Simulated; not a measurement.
# How the atoms sit in In₂Ge₂O₇

In₂Ge₂O₇, monoclinic, space group C2/m (No. 12), a = 6.705 Å, b = 8.821 Å, c = 4.944 Å and β = 102.5°. The picture shows the structure after relaxing cell and atoms with r²SCAN.

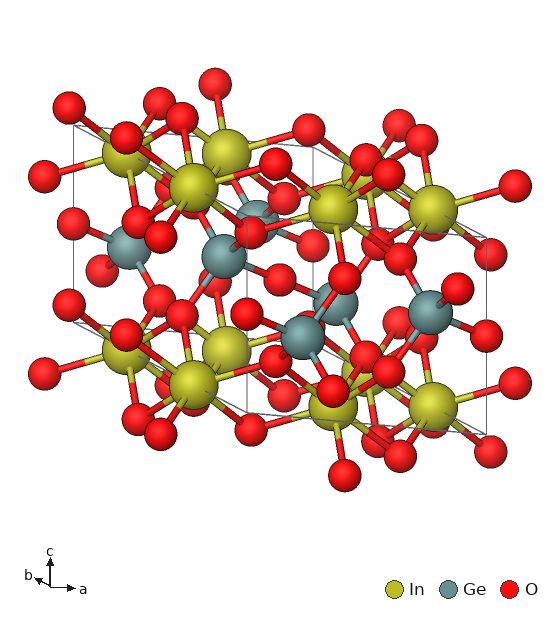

Thin lines mark the conventional cell. Atoms beyond the cell are drawn where they complete the neighbours of those inside.

**How many O atoms surround each In, and how far away?** Six O, 2.13–2.23 Å away.

**By how many O atoms is Ge surrounded, and in which shape?** Four O, at the corners of a tetrahedron, 1.73–1.76 Å away.

The run says nothing on whether this crystal structure is the stable one.

Run time: 57 s on 4 threads of Arm Neoverse V1, shared host (cell relaxation, r2SCAN, In2Ge2O7, 11 atoms, k-mesh 5×5×6, cutoff 500 eV).
